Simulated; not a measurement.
# Na3BrO (Pm-3m): V_O, q = 0, part 2 of 2

Aim: the structure, spin and electronic states of V_O in Na3BrO (Pm-3m) with charge 0. The model is a cell of 60 host atoms with 1 O taken out.

Plane-wave PAW DFT, PBEsol; relaxation and single points of a defect supercell.

So far: The structure; Relaxation, PBEsol.

### Step 3. Single point

Level of this step: plane-wave PAW DFT, PBEsol; single point of a neutral defect supercell on the structure relaxed with PBEsol.

The relaxed structure is kept and the sampling changed to a 2×2×2 shifted mesh. This run also reports how far each state near the gap is spread.

The sampling is now a 2×2×2 shifted mesh.

Input file q0.point/input.yaml:

```yaml
crystal:
  checkpoint: "../q0.relax.run"
  host: checkpoint
basis:
  ecutwfc: 420
  xc_grid: 2
hamiltonian:
  xc: pbesol
kpoints:
  mp_grid: { grid: [2, 2, 2], shift: [0.5, 0.5, 0.5] }
scf:
  occupations: { method: fermi_dirac, width: 0.01 }
  max_iter: 60
output:
  forces: true
  eigenvalues: true
  charged_corrections:
    epsilon: 3.26
    static_epsilon: 9.4
    defect_position: [0.666667, 0.416667, 0.75]
  eigenstates: { localisation: true }
  populations: true
  band_densities: [{ bands: [v1, v1] }, { bands: [c1, c1] }]
  write_density: true
  write_potential: true
  volumetric_format: npy
checkpoint:
  read: "../q0.relax.run"
  write: "../q0.point.run"
  compress: false
  write_wavefunctions: false
  write_every: 100000
```

On the command line:

```
$ dft run input.yaml --threads 4 --pin off --max-ram 14131MiB --backend cpu --events-out ev --progress --plain --runs-dir out
```

Numbers of over 12 decimals in the logs are rounded to 6 here.

Output:

```text
[...]
crystal.checkpoint: the structure is that of <dir>, a `relax` run, at its step 4: its result, under pbesol at a charge of 0 e; 59 atoms read, 0 with a starting moment; crystal.structure_sha256 for this input is
[...]
Crystal: 59 atoms, lattice volume = 1124.429 Å³
Basis set: ecut = 420 eV, 22007 PW (Γ), exchange–correlation on 144×180×128 points (8 copies of the dense FFT grid, shifted against one another)
Bands: 296, of which v1, the nominal top of the filled ones, is band 237 counted from 1 (236 counted from 0)
Symmetry: 1 space group operations
[...]
k-points: 4 of 8 (time reversal used)
[...]
SCF iter   1: F=—  HF=-92188.605691 eV  |F-HF|=—  |Δ(HF+E_count)|=         —  Δρ=3.09e-4  dr2=4.00e-3  ethr=4.40e-7  ⟨swp⟩=5.5  Hψ=7716  notcnv=0
eigensolver tolerance schedule calibrated: the retry pair's looser diagonalisation under-reported the residual by θ = 0.48 (0.12/decade); [...]
[...]
SCF iter   2: F=—  HF=-92188.604921 eV  |F-HF|=—  |Δ(HF+E_count)|=   7.70e-4  Δρ=1.60e-4  dr2=1.09e-3  ethr=4.40e-7  ⟨swp⟩=2.0  Hψ=1188  notcnv=0
[...]
SCF iter   6: F=-92188.602949 eV  HF=-92188.602949 eV  |F-HF|=1.09e-8  |Δ(HF+E_count)|=   5.80e-8  Δρ=1.35e-6  dr2=2.31e-8  ethr=1.37e-11  ⟨swp⟩=13.8  Hψ=8089  notcnv=0
SCF 1 converged in 6 iterations: F = -92188.602949 eV  dr2 = 2.31e-8
[...]
SCF converged after 6 iterations
Free energy (F): -92188.602949 eV
[...]
Internal energy: -92188.602949 eV  (E = F + TS)
E sigma→0 (E₀):  -92188.602949 eV
Fermi energy:    5.680084 eV
[...]
--- Forces (eV/Å), atoms counted from 1 ---
  atom   1  Na    -0.00334925    -0.00522941     0.00279793
  atom   2  Na    -0.00014399     0.00224822    -0.00007058
  [... 6 atoms left out ...]
  atom   9  Na    -0.00826424     0.00591676     0.02742743
  [... 8 atoms left out ...]
  atom  18  Na     0.02260595     0.00169771    -0.00033791
  [... 1 atom left out ...]
  atom  20  Na     0.00384241    -0.02026436    -0.00532949
  [... 3 atoms left out ...]
  atom  24  Na     0.00082353    -0.00809229    -0.02632144
  [... 2 atoms left out ...]
  atom  27  Br    -0.00902832    -0.00646402     0.00872924
  [... 11 atoms left out ...]
  atom  39  Br    -0.01166212    -0.01023799    -0.00856478
  [... 1 atom left out ...]
  atom  41  Br     0.00614503    -0.00300209    -0.00860319
  [... 4 atoms left out ...]
  atom  46  Na    -0.01734980    -0.00738410     0.00254178
  [... 3 atoms left out ...]
  atom  50  Na     0.00503356     0.01477697     0.00768571
  [... 3 atoms left out ...]
  atom  54  Br    -0.01246467     0.00540780     0.01255236
  [... 5 atoms left out ...]
  max |Σ_I F_I| component: 1.94e-5 eV/Å
--- Band table (eV) ---
[...]
[... further k-points left out ...]
--- Löwdin populations: 59 sites ---
  site symbol       q [e]
     0     Na      8.3426
     1     Na      8.3420
  [... 6 atoms left out ...]
     8     Na      8.5052
  [... 8 atoms left out ...]
    17     Na      8.4964
  [... 1 atom left out ...]
    19     Na      8.4978
  [... 3 atoms left out ...]
    23     Na      8.5045
  [... 2 atoms left out ...]
    26     Br      7.5559
  [... 11 atoms left out ...]
    38     Br      7.5559
  [... 1 atom left out ...]
    40     Br      7.5559
  [... 4 atoms left out ...]
    45     Na      8.4975
  [... 3 atoms left out ...]
    49     Na      8.4975
  [... 3 atoms left out ...]
    53     Br      7.5560
  [... 5 atoms left out ...]
  spilling = 0.004595 (of n_electrons = 474.000000)
--- Band densities, each state counted as filled ---
  window                                       electrons  max residual (eV)  cut levels
  bands: [v1, v1]                               2.000000             2.6e-9           0
  bands: [c1, c1]                               2.000000             2.9e-4           0
```

Elapsed: 92 s, on 4 threads of Arm Neoverse V1, shared host; peak memory 5.5 GiB; 6 min of CPU time.

The column dr2 measures how far the density is from self-consistency, as an energy; F and HF (Harris–Foulkes) agree once it is small.

Under PBEsol at a 2×2×2 shifted mesh the largest force component on this structure is 0.03 eV/Å.

States next to the filling edge at the first k-point, on the run's own zero (eigenstates.tsv). The participation number counts the atoms that a state is spread over, of 59; bands count from 0.

```tsv
spin	band	energy (eV)	occupation	participation	largest share on	share
both	231	3.359	2.00	11.0	O44	0.19
both	232	3.373	2.00	8.9	O44	0.21
both	233	3.382	2.00	10.1	O13	0.20
both	234	3.424	2.00	13.9	O13	0.12
both	235	3.439	2.00	9.2	O44	0.22
both	236	5.062	2.00	11.2	Na9	0.12
both	237	6.382	0.00	53.2	Na20	0.04
both	238	6.787	0.00	41.3	Na46	0.06
both	239	7.058	0.00	30.4	Na9	0.08
both	240	7.501	0.00	31.3	Na50	0.09
both	241	7.552	0.00	46.9	Na20	0.04
```

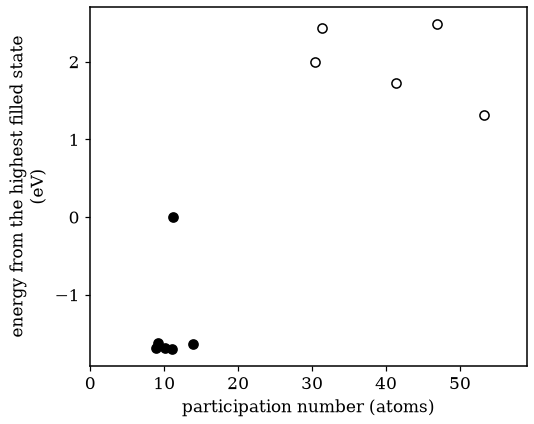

States next to the filling edge at the first k-point: energy against spread. Filled marks are occupied, open marks empty.

Under PBEsol at the first k-point of a 2×2×2 shifted mesh, the highest filled state is spread over 11 of 59 atoms, and the lowest empty one, 1.32 eV above it, is spread over 53 of 59 atoms.

Valence electrons by atom (Löwdin), nearest atoms first, with the excess over far atoms of the same element, which can also hold differences between inequivalent host sites (the log counts sites from 0):

```tsv
atom	distance from the centre (Å)	electrons	excess
Na9	2.34	8.505	0.165
Na24	2.34	8.505	0.164
Na50	2.36	8.498	0.157
Na20	2.37	8.498	0.157
Na18	2.37	8.496	0.156
Na46	2.38	8.498	0.157
Br54	3.96	7.556	0.016
Br39	3.96	7.556	0.016
```

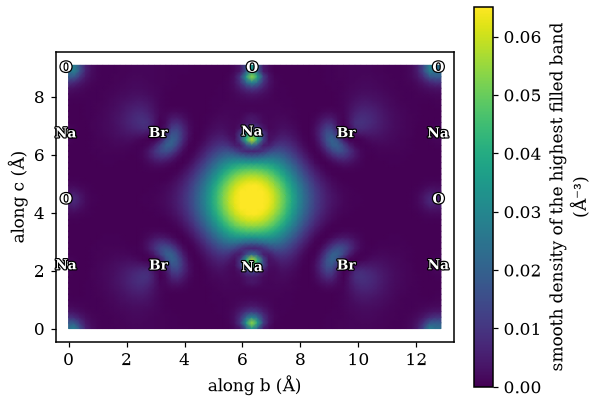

Smooth density of the highest filled band in the bc plane at fractional x = 0.667, through the centre, with atoms of Na and Br and O within 0.45 Å of it.

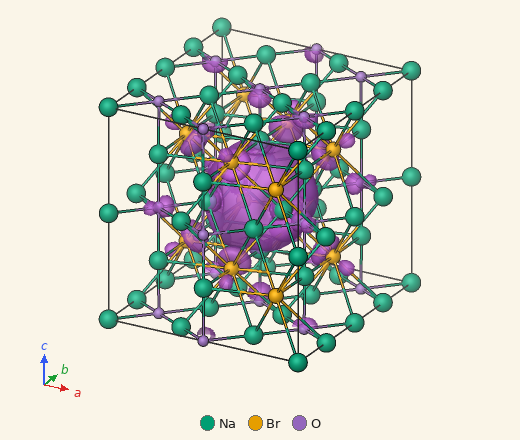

Surface of smooth density of the highest filled band = 0.0067 Å⁻³, which holds about 70 % of the integral of its size.

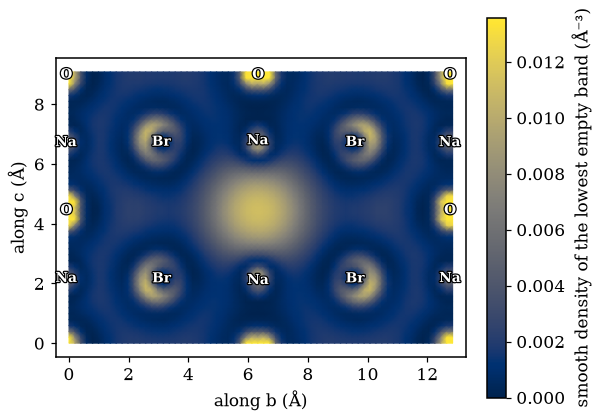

Smooth density of the lowest empty band in the bc plane at fractional x = 0.667, through the centre, with atoms of Na and Br and O within 0.45 Å of it.

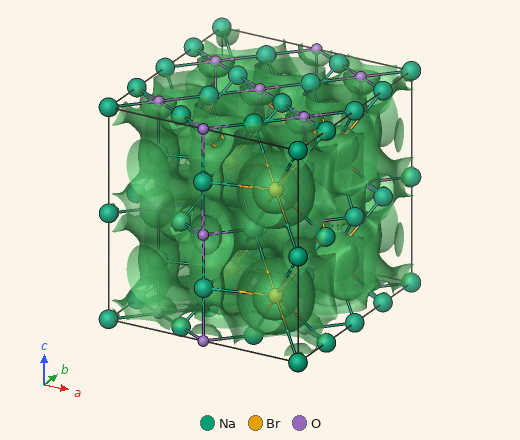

Surface of smooth density of the lowest empty band = 0.0016 Å⁻³, which holds about 70 % of the integral of its size.

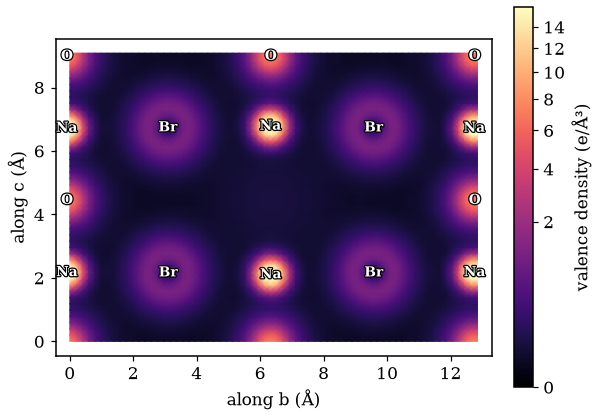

Valence density in the bc plane at fractional x = 0.667, through the centre, with atoms of Na and Br and O within 0.45 Å of it. It is the smooth field of the valence electrons, not physical close to the nuclei. The colour scale is stretched toward low values.

From the caveats of place-levels on the PBEsol run of this state at a 2×2×2 shifted mesh, each cut to its opening words:

- charge 0: its alignment with the host at atomic sites is doubtful: the mean over the far sites moves by -0.0672 eV from their farther parts to their nearer, more than [...]

### Step 4. Results

```json
{"charge": "0", "total moment": "none, the run has no spin polarisation", "energy gained in the first finished relaxation of this state as set up": "0.35 eV, from the randomly displaced start", "largest displacement from the ideal sites": "0.11 Å", "atoms nearest to the centre": "Na 2.34, Na 2.34, Na 2.36, Na 2.37, Na 2.37, Na 2.38 Å", "highest filled state at the first k-point": "spread over 11 of 59 atoms", "lowest empty state at the first k-point": "1.32 eV above it, spread over 53 of 59 atoms"}
```

What this shows: At charge 0 the cell relaxes by 0.35 eV from its start (a figure that depends in part on that start) in its first finished relaxation; after the last one (PBEsol) atoms stand up to 0.11 Å from the ideal sites; at the first k-point the highest filled state is spread over 11 of 59 atoms and the lowest empty one lies 1.32 eV above it. place-levels (PBEsol) holds charge 0 at 0 μB, and puts (+1/0) at 1.53 eV and (0/−1) at 1.98 eV (with band filling) above the valence top, with a gap of 1.94 eV. The energy fell by 0.347 eV from the randomly displaced start; against the sites as typed, Na46 ends farthest off, by 0.11 Å, once the mean shift is taken out. Limits: PBEsol makes the gap too small and tends to spread out bound carriers.

[Logs are printed without paths, hosts, clocks, repeated set-up lines and the standing remarks that a program may print on its own settings, such as how far it seeks lower states.]

[Hosts, paths, dates, database ids (printed as entryN), source tags and the programs' standing remarks are cut or masked in the printed files.]

[A defect's name tells the site on which it was built; relaxed atoms can leave that site.]

[For some hosts the program warned that the k-mesh of the response run may be too coarse for force constants and the static dielectric constant; such warnings are not shown here.]
